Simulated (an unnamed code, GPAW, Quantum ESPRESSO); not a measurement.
**Monolayer T-SnO2: surface electronic structure**

Wanted: the bands by layer, the work function or ionisation potential, and valence spectra of monolayer T-SnO2. Spin–orbit coupling is left out of the bands unless a step names it.

Calculated with the unnamed code, Quantum ESPRESSO 7.5 and GPAW 26.7.0; DFT, LDA, plane-wave PAW, default files, scalar-relativistic, in the first sound run; inputs show where later runs differ.

## (1) The structure

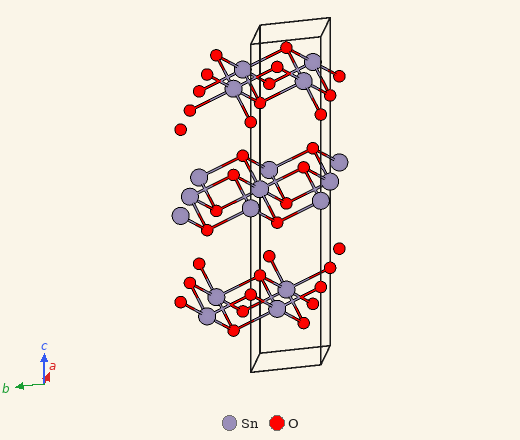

Start, viewed from a free direction; tin purple, oxygen red. 2×2×1 cells are drawn. This picture shows the conventional cell, with its axes. Bonds to atoms that aren't drawn are left out. Some periodic images of atoms are drawn too.

## (2) The crystal that the slab is cut from

The crystal itself, as given and without relaxation, is the reference for what the surface changes.

Contents of input.yaml:

```yaml
crystal:
  lattice:
    - [1.6170930752, 0.9336291223, 4.800592584]
    - [-1.6170930752, 0.9336291223, 4.800592584]
    - [0.0, -1.8672582446, 4.800592584]
  atoms:
    - { symbol: Sn, position: [0.5, 0.5, 0.5] }
    - { symbol: O, position: [0.76283, 0.76283, 0.76283] }
    - { symbol: O, position: [0.23717, 0.23717, 0.23717] }
kpoints:
  mp_grid: { grid: [10, 10, 10] }
scf:
  occupations: { method: fermi_dirac, width: 0.02 }
  n_extra_bands: 12
hamiltonian:
  xc: lda
  pseudopotentials: { kind: paw }
output:
  forces: true
  stress: true
  efg: { contact_densities: true }
  dos:
    projected: true
    de: 0.05
    e_range: [-30, 12]
    nscf_kmesh: { grid: [14, 14, 14] }
```

Launch:

```sh
> dft run input.yaml --threads 4 --pin off --max-ram 12288MiB --backend cpu --events-out ev --progress --plain --runs-dir out
```

Numbers of over 12 decimals in the logs are rounded to 6 here.

The log of the run:

```text
basis.fft_grid_basis auto: the FFT boxes are laid along the combinations [[1, 0, -1], [0, 1, -1], [0, 0, 1]] of the cell's own vectors, 3.234, 3.234 and 5.151 Å long. The dense box has 24×24×36 points. Along the cell's own vectors, as sized, it would have 36×36×36, 2.25 times as many. Of the 12 symmetry operations that the crystal satisfies within crystal.symmetry.tolerance (time reversal apart; of a slab, those that [...]
scf.n_extra_bands = 12 over 13 filled bands (N_el = 26.0): the run solves 25 bands
Sn: output.efg is read without spin–orbit coupling, which moves field gradients at and beside such atoms by some per cent and up to a factor of two; PAW files take it under magnetization.noncollinear and magnetization.spin_orbit
Engine: dft, x86_64-unknown-linux-gnu
Pseudopotentials: kind: paw
Pseudopotential: Sn, paw, valence charge 14, recommended cutoff 420 eV (normal), Sn.paw
Pseudopotential: O, paw, valence charge 6, recommended cutoff 420 eV (normal), O.paw
Functional definition: SPW92
  exchange = slater_x
  correlation = pw_c
Crystal: 3 atoms, lattice volume = 43.487 Å³
Basis set: ecut = 420 eV, 863 PW (Γ), FFT grids on a1−a3, a2−a3, a3
Bands: 25, of which v1, the nominal top of the filled ones, is band 13 counted from 1 (12 counted from 0)
Symmetry: 12 space group operations
Space group: R-3m (ITA 166), of the structure as read, at distance tolerance 3.5e-5 Å
k-points: 116 of 1000
Non-local potential: Sn, projectors of the file, l = 0: 2, l = 1: 2, l = 2: 2, l = 3: 2
Non-local potential: O, projectors of the file, l = 0: 2, l = 1: 2, l = 2: 1
PAW form: soft (Blöchl's): semilocal exchange-correlation on the pseudo side does not see the compensation charge
PAW frozen core: Sn, regenerated for the run's functional, and the local potential with it (the file was generated under x = pbe(κ = 0.804, μ = 0.219515), c = pbe(β = 0.066725))
PAW frozen core: O, regenerated for the run's functional, and the local potential with it (the file was generated under x = pbe(κ = 0.804, μ = 0.219515), c = pbe(β = 0.066725))
PAW one-centre angular grid: Sn, 590 points (default); XC on 64 Gauss nodes
PAW one-centre angular grid: O, 110 points (default); XC on 64 Gauss nodes
Initial density: superposition of atomic densities (neutral atoms: chi_scale 0, normalization atom), corrected by the library's trained network
Initial wavefunctions: pseudopotential atomic-orbital guess
Functional: x = slater, c = lda
SCF iter   1: F=—  HF=-6989.508366 eV  |F-HF|=—  |Δ(HF+E_count)|=         —  Δρ=1.69e-2  dr2=1.11e-1  ethr=1.77e-3  ⟨swp⟩=6.1  Hψ=14703  notcnv=0  defer=58
preconditioner: auto → none  [insulator: Δε(μ)=1.614 eV  Ē_g=25.669 eV  σ=0.020 eV  W_gap=1.00  n_scr=14 (ndim 8)  ℏωp=28.7 eV  f_vac=0.168  D(μ)=0.00/eV (n_scr^D=0)  ε∞_Penn≈2.3]
SCF iter   2: F=—  HF=-6989.485062 eV  |F-HF|=—  |Δ(HF+E_count)|=   2.33e-2  Δρ=1.03e-2  dr2=3.08e-2  ethr=4.26e-4  ⟨swp⟩=2.3  Hψ=5203  notcnv=0  defer=643
SCF iter   3: F=—  HF=-6989.475730 eV  |F-HF|=—  |Δ(HF+E_count)|=   9.33e-3  Δρ=1.99e-3  dr2=9.36e-4  ethr=1.19e-4  ⟨swp⟩=2.1  Hψ=3645  notcnv=0  defer=643
SCF iter   4: F=—  HF=-6989.475392 eV  |F-HF|=—  |Δ(HF+E_count)|=   3.38e-4  Δρ=4.34e-4  dr2=3.30e-5  ethr=3.60e-6  ⟨swp⟩=2.4  Hψ=3736  notcnv=0  defer=643
SCF iter   5: F=—  HF=-6989.475378 eV  |F-HF|=—  |Δ(HF+E_count)|=   1.38e-5  Δρ=3.47e-5  dr2=2.78e-7  ethr=1.27e-7  ⟨swp⟩=2.3  Hψ=3182  notcnv=0  defer=643
SCF iter   6: F=-6989.475378 eV  HF=-6989.475378 eV  |F-HF|=6.21e-9  |Δ(HF+E_count)|=   6.57e-9  Δρ=1.08e-5  dr2=1.82e-8  ethr=3.85e-10  ⟨swp⟩=8.8  Hψ=14799  notcnv=0
SCF 1 converged in 6 iterations: F = -6989.475378 eV  dr2 = 1.82e-8
  greatest PAW one-centre occupation: 0.997 electrons in one spin orbital (limit 2), on the Sn atom at site 0 (counted from 0), in its partial waves of l = 2
NSCF: frozen V_eff on 288 k-points
SCF converged after 6 iterations
Free energy (F): -6989.475378 eV
Harris-Foulkes:  -6989.475378 eV  (|F-HF|=6.21e-9)
Internal energy: -6989.475378 eV  (E = F + TS)
E sigma→0 (E₀):  -6989.475378 eV
Fermi energy:    6.631539 eV
--- Per-component energies (eV) ---
  E_band       = -141.053951
  E_kinetic    = 535.378371
  E_local      = -1983.106459  (includes V_loc(G=0)·N_el)
  E_nonlocal   = 74.337447
  E_hartree    = 978.314997
  E_xc         = -520.230749
  E_vxc        = -281.079915  (∫ρ·V_xc dr)
  E_paw        = -4298.294419  (= ΣΔE_a)
  E_vpaw       = -443.220384  (= ΣTr[D̂ρ^β])
  E_aug_tail   = 0.004890  (compensation charges beyond the density's cutoff)
  E_ewald      = -1776.498197
  E_core_change = 0.618741  (= ΣΔE_core)
  E_smearing   = -0.000000  (= −TS)
  E_closure    = -0.000000  (closes the sum)
  Σ components = -6989.475378   (vs F -6989.475378, Δ=0.00e0)
--- Forces (eV/Å), atoms counted from 1 ---
  atom   1  Sn    -0.00000000     0.00000000     0.00000000
  atom   2  O      0.00000000     0.00000000     0.67592870
  atom   3  O     -0.00000000    -0.00000000    -0.67592870
  max |Σ_I F_I| component: 1.11e-16 eV/Å
--- Stress (GPa, compression-positive) ---
      -10.023617       0.000000      -0.000000
       -0.000000     -10.023617       0.000000
       -0.000000       0.000000      -7.363608
  P = ⅓ Tr σ = -9.1369 GPa (-91.369 kbar)
--- PAW observables at the nuclei: V_zz in 10²¹ V/m², potentials from the cell's mean, atoms counted from 1 ---
  atom   1  Sn V_zz =   +12.413865   η = 0.0000   by run symmetry: allowed
            electrostatic potential = -8170.383843 V   contact ρ = 1231336.032349 e/Å³
  atom   2  O  V_zz =    -6.717126   η = 0.0000   by run symmetry: allowed
            electrostatic potential = -623.269184 V   contact ρ = 2127.307744 e/Å³
  atom   3  O  V_zz =    -6.717126   η = 0.0000   by run symmetry: allowed
            electrostatic potential = -623.269184 V   contact ρ = 2127.307744 e/Å³
--- Band table (eV; the first three rows and the last of 116) ---
  k-point 0: bands = [... 9 lower, 4.4185, 4.8113, 4.8113, 5.5850, 7.4776, 11.2130, 16.4689, 16.4689, ... 8 higher]
  k-point 1: bands = [... 9 lower, 4.1588, 4.5523, 4.9252, 5.6450, 8.1018, 11.6089, 15.5133, 16.6816, ... 8 higher]
  k-point 2: bands = [... 9 lower, 3.6832, 4.0498, 5.0334, 5.6351, 9.2797, 12.4723, 14.5218, 17.1936, ... 8 higher]
  k-point 115: bands = [... 9 lower, 4.3559, 4.3961, 4.8611, 4.8611, 8.7631, 11.1559, 16.6445, 16.6445, ... 8 higher]
```

Wall time 3.9 s (4 threads of AMD EPYC 7R13 (Zen 3), shared host); peak memory 0.5 GiB.

Numbers from this step:

| Item | Value |
| --- | --- |
| free energy | -6989.4754 eV |
| Fermi energy | 6.632 eV |
| symmetry operations | 12 |
| pressure | -9.137 GPa |
| gap on the k-mesh | 1.770 eV |
| zero of energy | valence-band maximum |
| share of occupied states in no projected shell | 0.0049 of the occupied states in the window |

The spectra weight each projected shell by its atomic cross section (Dirac–Hartree–Slater) and angular factor, for linear light with the analyser at 30° from the polarisation. Broadening, on top of any smearing of the DOS itself: a Gaussian of 0.6 eV and a Lorentzian of 0.2 eV plus 0.03 times the binding energy (full widths), Fermi edge at 300 K. Curves are cut 10 eV under the photon energy, above any shell that the free atom's threshold puts out of reach, or at the lower edge of the window: 11.2 eV at 21.2 eV, 21.9 eV at 150 eV, 21.9 eV at 1486.7 eV, 21.9 eV at 5414.7 eV and 21.9 eV at 8047.8 eV. Dipole terms alone, which is rough above 3 keV; no background, satellites or final-state effects.

How the area divides among the shells (%):

| shell | 21.2 eV | 150 eV | 1486.7 eV | 5414.7 eV | 8047.8 eV |
| --- | --- | --- | --- | --- | --- |
| Sn 5s | 0.0 | 1.3 | 1.7 | 7.9 | 13.5 |
| Sn 5p | 3.0 | 0.4 | 1.4 | 4.2 | 5.5 |
| Sn 4d | 0.0 | 5.6 | 86.1 | 74.4 | 65.5 |
| O 2s | 0.0 | 35.7 | 9.7 | 13.2 | 15.3 |
| O 2p | 97.0 | 56.9 | 1.1 | 0.3 | 0.3 |

## (3) Relaxing the atoms

System of this step: SnO2. The cell holds 3 atoms: 2 O and 1 Sn. Its edges and angles: a = 3.234 Å, b = 3.234 Å, c = 17.031 Å, α = 90.0°, β = 90.0°, γ = 120.0°. It derives from SnO2. How the cell was made: sheets cut from a layered crystal; 1 sheet. Regions: L1, 1 atom (1 O); L2, 1 atom (1 Sn); L3, 1 atom (1 O). Vacuum lies along c.

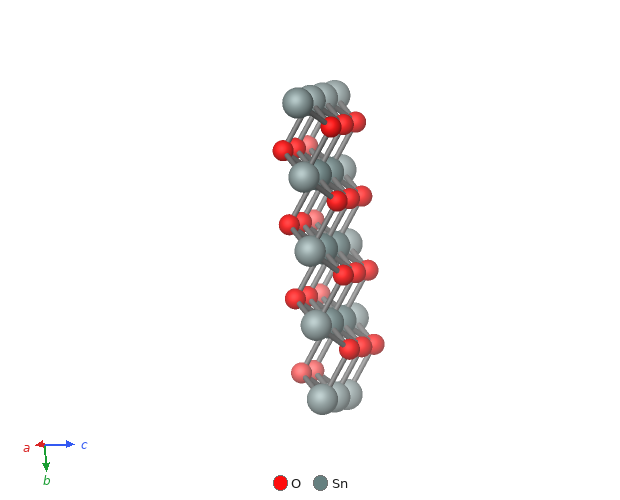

The cell of this step (oxygen red, tin teal). 2×3×1 cells are drawn. Some periodic images of atoms are drawn too.

The cut or typed positions aren't at rest, and spectra shift with geometry, so the relaxation comes first. A dispersion term is on. Its parameters are those fitted for PBE, a rough choice beside LDA, which binds strongly by itself.

Contents of input.yaml:

```yaml
crystal:
  lattice:
    - [3.23418615, 0.0, 0.0]
    - [-1.617093075, 2.800887367, 0.0]
    - [0.0, 0.0, 17.0307466749]
  atoms:
    - { symbol: O, position: [0.0, 0.0, 0.559620013] }
    - { symbol: Sn, position: [0.333333333, 0.666666667, 0.5] }
    - { symbol: O, position: [0.666666667, 0.333333333, 0.440379987] }
kpoints:
  mp_grid: { grid: [6, 6, 1] }
scf:
  occupations: { method: fermi_dirac, width: 0.02 }
  n_extra_bands: 8
hamiltonian:
  xc: lda
  pseudopotentials: { kind: paw }
  dispersion: d3bj
output:
  forces: true
  write_potential: true
  volumetric_format: []
relax:
  f_tol: 0.03
  max_steps: 45
  cell: { fix: [c, alpha, beta] }
```

The log of the run:

```text
Warning: the engine holds no damping parameters fitted to this dispersion correction and functional, so the run takes those fitted to pbe (hamiltonian.dispersion, under Limitations)
[...]
Crystal: 3 atoms, lattice volume = 154.275 Å³
Basis set: ecut = 420 eV, 3069 PW (Γ)
Bands: 21, of which v1, the nominal top of the filled ones, is band 13 counted from 1 (12 counted from 0)
Symmetry: 12 space group operations
[...]
k-points: 7 of 36
[...]
SCF iter   1: F=—  HF=-6989.760946 eV  |F-HF|=—  |Δ(HF+E_count)|=         —  Δρ=9.37e-3  dr2=1.22e-1  ethr=1.77e-3  ⟨swp⟩=8.4  Hψ=943  notcnv=0
[...]
SCF iter   7: F=-6989.726043 eV  HF=-6989.726043 eV  |F-HF|=3.61e-8  |Δ(HF+E_count)|=   3.93e-7  Δρ=6.33e-6  dr2=4.24e-8  ethr=3.85e-10  ⟨swp⟩=11.3  Hψ=987  notcnv=0
SCF 1 converged in 7 iterations: F = -6989.726043 eV  dr2 = 4.24e-8
[...]
relax step   1: F+E_penalty+E_count = -6989.72604268 eV  Δ(F+E_penalty+E_count) = +0.000e0 eV  max|allowed force component| = 7.441e-1 eV/Å  Δτ_max = 0.0000 Å  P = -2.801 GPa  Ω = 154.275 Å³  fix = [c, alpha, beta]  reactions: c -1.581 GPa  (7 SCF iters, dr2 threshold 1.00e-7 eV, accepted)
Crystal: 3 atoms, lattice volume = 147.459 Å³
Basis set: ecut = 420 eV, 2841 PW (Γ)
[...]
iter 1 solved again at ethr=1.85e-4 eV; its pass at ethr=3.10e-3 eV (dr2=4.80e-2 eV) is discarded
[...]
SCF iter   6: F=-6989.830124 eV  HF=-6989.830124 eV  |F-HF|=2.66e-9  |Δ(HF+E_count)|=   2.09e-8  Δρ=5.02e-6  dr2=9.54e-9  ethr=1.12e-9  ⟨swp⟩=8.4  Hψ=961  notcnv=0
SCF 2 converged in 6 iterations: F = -6989.830124 eV  dr2 = 9.54e-9
[...]
relax step   2: F+E_penalty+E_count = -6989.83012409 eV  Δ(F+E_penalty+E_count) = -1.041e-1 eV  max|allowed force component| = 1.282e-1 eV/Å  Δτ_max = 0.0133 Å  P = -0.221 GPa  Ω = 147.459 Å³  energy of the carried Pulay correction = +1.178e-2 eV  fix = [c, alpha, beta]  reactions: c -0.237 GPa  (6 SCF iters, dr2 threshold 3.00e-7 eV, accepted)
Crystal: 3 atoms, lattice volume = 147.584 Å³
[...]
SCF iter   5: F=-6989.830900 eV  HF=-6989.830900 eV  |F-HF|=3.26e-8  |Δ(HF+E_count)|=   4.77e-7  Δρ=2.94e-5  dr2=2.49e-7  ethr=1.15e-9  ⟨swp⟩=9.3  Hψ=1030  notcnv=0
SCF 3 converged in 5 iterations: F = -6989.830900 eV  dr2 = 2.49e-7
relax step   3: F+E_penalty+E_count = -6989.83089967 eV  Δ(F+E_penalty+E_count) = -7.756e-4 eV  max|allowed force component| = 3.951e-2 eV/Å  Δτ_max = 0.0121 Å  P = +0.056 GPa  Ω = 147.584 Å³  energy of the carried Pulay correction = +1.156e-2 eV  fix = [c, alpha, beta]  reactions: c +0.126 GPa  (5 SCF iters, dr2 threshold 3.00e-7 eV, accepted)
[...]
relax step   4: F+E_penalty+E_count = -6989.83125673 eV  Δ(F+E_penalty+E_count) = -3.571e-4 eV  max|allowed force component| = 2.689e-4 eV/Å  Δτ_max = 0.0034 Å  P = +0.016 GPa  Ω = 147.452 Å³  energy of the carried Pulay correction = +1.180e-2 eV  fix = [c, alpha, beta]  reactions: c +0.042 GPa  (5 SCF iters, dr2 threshold 9.76e-8 eV, accepted)
[...]
relax step   5: F+E_penalty+E_count = -6989.82201783 eV  Δ(F+E_penalty+E_count) = +9.239e-3 eV  max|allowed force component| = 2.206e-4 eV/Å  Δτ_max = 0.0000 Å  P = -0.067 GPa  Ω = 147.452 Å³  fix = [c, alpha, beta]  reactions: c -0.001 GPa  stress off target by 9.93e-2 GPa on what of the cell is left free  SCF on the basis re-selected at this cell (its energy is not comparable with the rows above)  (7 SCF iters)
[...]
relax step   6: F+E_penalty+E_count = -6989.82261279 eV  Δ(F+E_penalty+E_count) = -5.950e-4 eV  max|allowed force component| = 9.179e-4 eV/Å  Δτ_max = 0.0014 Å  P = +0.007 GPa  Ω = 147.166 Å³  energy of the carried Pulay correction = +5.135e-4 eV  fix = [c, alpha, beta]  reactions: c +0.002 GPa  (5 SCF iters, dr2 threshold 2.47e-8 eV, accepted)
[...]
SCF iter   1: F=—  HF=-6989.822228 eV  |F-HF|=—  |Δ(HF+E_count)|=         —  Δρ=1.10e-5  dr2=2.62e-8  ethr=3.02e-7  ⟨swp⟩=4.0  Hψ=1455  notcnv=0
eigensolver tolerance schedule: the retry pair's looser diagonalisation over-reported the residual by 2993.54 of it (diagonalisation noise at 0.41 of the residual, at the tolerance the schedule requests for it); recorded, not acted on — ethr = c·dr2/N_el stays at c = 1.0e-1
[...]
SCF iter   2: F=—  HF=-6989.822194 eV  |F-HF|=—  |Δ(HF+E_count)|=   3.43e-5  Δρ=5.32e-6  dr2=1.17e-8  ethr=1.01e-10  ⟨swp⟩=3.7  Hψ=332  notcnv=0
[...]
SCF iter   5: F=-6989.822194 eV  HF=-6989.822194 eV  |F-HF|=7.28e-12  |Δ(HF+E_count)|=  9.09e-12  Δρ=8.98e-8  dr2=3.01e-12  ethr=1.00e-12  ⟨swp⟩=8.6  Hψ=763  notcnv=0
SCF 7 converged in 5 iterations: F = -6989.822194 eV  dr2 = 3.01e-12
relax step   7: F+E_penalty+E_count = -6989.82219369 eV  Δ(F+E_penalty+E_count) = +4.191e-4 eV  max|allowed force component| = 1.048e-3 eV/Å  Δτ_max = 0.0000 Å  P = +0.005 GPa  Ω = 147.166 Å³  fix = [c, alpha, beta]  reactions: c +0.001 GPa  stress off target by 6.75e-3 GPa on what of the cell is left free  SCF on the basis re-selected at this cell (its energy is not comparable with the rows above)  (5 SCF iters)
[...]
WARN: The output density's exchange-correlation potential varies sharply where the density is thin. Do not read a vacuum level from v_tot or v_xc, or from such a field of the output density. On a cell that repeats whose density bears no net charge and no dipole along the vacuum's axis use v_es (v_loc + v_h of the components); under efield.dipole_correction with no amplitude use v_es + v_field, which holds any externa [...]
SCF converged after 5 iterations
Free energy (F): -6989.822194 eV
[...]
Internal energy: -6989.822194 eV  (E = F + TS)
E sigma→0 (E₀):  -6989.822194 eV
Fermi energy:    -3.026800 eV
[...]
--- Forces (eV/Å), atoms counted from 1 ---
  atom   1  O      0.00000000     0.00000000     0.00104757
  atom   2  Sn     0.00000000     0.00000000     0.00000000
  atom   3  O      0.00000000    -0.00000000    -0.00104757
  max |Σ_I F_I| component: 8.41e-30 eV/Å
--- Stress (GPa, compression-positive) ---
        0.006753       0.000000      -0.000000
        0.000000       0.006753      -0.000000
       -0.000000      -0.000000       0.001450
  P = ⅓ Tr σ = 0.0050 GPa (0.050 kbar)
--- Band table (eV; the first three rows and the last of 7) ---
  k-point 0: bands = [... 9 lower, -5.7485, -5.2037, -5.1914, -5.1914, -1.5696, 1.4245, 3.9205, 4.0463, ... 4 higher]
  k-point 1: bands = [... 9 lower, -6.3406, -5.7429, -5.0017, -4.7975, -0.3685, 2.2849, 4.3127, 4.6234, ... 4 higher]
  k-point 2: bands = [... 9 lower, -7.1995, -5.8429, -4.8832, -4.6581, 1.0847, 2.9367, 5.1913, 6.1273, ... 4 higher]
  k-point 6: bands = [... 9 lower, -8.2111, -7.2614, -4.6632, -4.6632, 2.2369, 5.5629, 6.1369, 6.1369, ... 4 higher]
--- Relaxed structure (5 steps of the walk, 5 accepted, 2 SCFs on fresh bases) ---
  F+E_penalty+E_count = -6989.82219369 eV   max|allowed force component| = 1.048e-3 eV/Å   (the final SCF, on the basis selected at the relaxed cell)
  cell:  # Å, volume = 147.1661 Å³
    - [3.158797, 0.0, 0]
    - [-1.579398, 2.735598, 0]
    - [0, 0, 17.0307466749]
  atoms:
    - { symbol: O, position: [0, 0, 0.558413] }
    - { symbol: Sn, position: [0.333333, 0.666667, 0.5] }
    - { symbol: O, position: [0.666667, 0.333333, 0.441587] }
```

Wall time 3.1 s (4 threads); peak memory 0.5 GiB.

Step by step:

| step | energy less that of the first step (eV) | largest force component (eV/Å) | pressure (GPa) | volume (Å³) |
| --- | --- | --- | --- | --- |
| 1 | 0.0000 | 0.7441 | -2.80 | 154.27 |
| 2 | -0.1041 | 0.1282 | -0.22 | 147.46 |
| 3 | -0.1049 | 0.0395 | 0.06 | 147.58 |
| 4 | -0.1052 | 0.0003 | 0.02 | 147.45 |
| 5* | -0.0960 | 0.0002 | -0.07 | 147.45 |
| 6 | -0.0966 | 0.0009 | 0.01 | 147.17 |
| 7* | -0.0962 | 0.0010 | 0.00 | 147.17 |

Relaxation steps marked * repeat the geometry before them on a plane-wave basis chosen anew for their cell, so energy and pressure can jump there.

The run keeps the 12 symmetry operations that it works with, so distortions that break them were not tested.

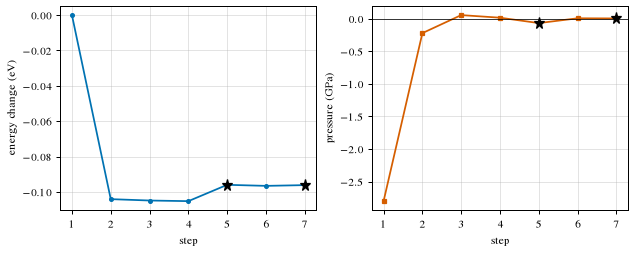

Energy and pressure along the relaxation. Stars mark steps on a basis chosen anew.

| cell as run | before | after | change |
| --- | --- | --- | --- |
| a (Å) | 3.234 | 3.159 | -2.3 % |
| b (Å) | 3.234 | 3.159 | -2.3 % |

The atoms that moved most (Å, along periodic axes as changes of fractional coordinates times the final cell, across vacuum about the mean position):

| atom | dx | dy | dz | length |
| --- | --- | --- | --- | --- |
| O3 | 0.000 | 0.000 | 0.021 | 0.021 |
| O1 | 0.000 | 0.000 | -0.021 | 0.021 |

The relaxed structure:

```xyz
3
Lattice="3.1588 0.0000 0.0000 -1.5794 2.7356 0.0000 0.0000 0.0000 17.0307" Properties=species:S:1:pos:R:3
O     0.0000    0.0000    9.5102
Sn    0.0000    1.8237    8.5154
O     1.5794    0.9119    7.5206
```

A gap read on the k-mesh alone can miss the band edges.

Numbers from this step:

| Quantity | Value |
| --- | --- |
| free energy | -6989.8222 eV |
| Fermi energy | -3.027 eV |
| pressure | 0.004986 GPa |
| gap on the k-mesh | 2.964 eV |
| ionisation potential, upper face | 8.718 eV |
| upper vacuum level less the lowest empty level (Kohn–Sham affinity) | 5.753 eV |
| ionisation potential, lower face | 8.718 eV |

The relaxation ends with a largest force component of 0.0010 eV/Å.

[end of part 1 of 6]

[Logs are printed without paths, hosts, clocks, repeated set-up lines and the standing remarks that a program may print on its own settings, such as how far it seeks lower states.]

[Hosts, paths, dates, database ids (printed as entryN), source tags and the programs' standing remarks are cut or masked in the printed files.]

[Maps of the electrostatic potential energy from the unnamed code leave out the sawtooth potential of an applied field or a dipole correction, so their vacuum need not be flat; work functions include it.]
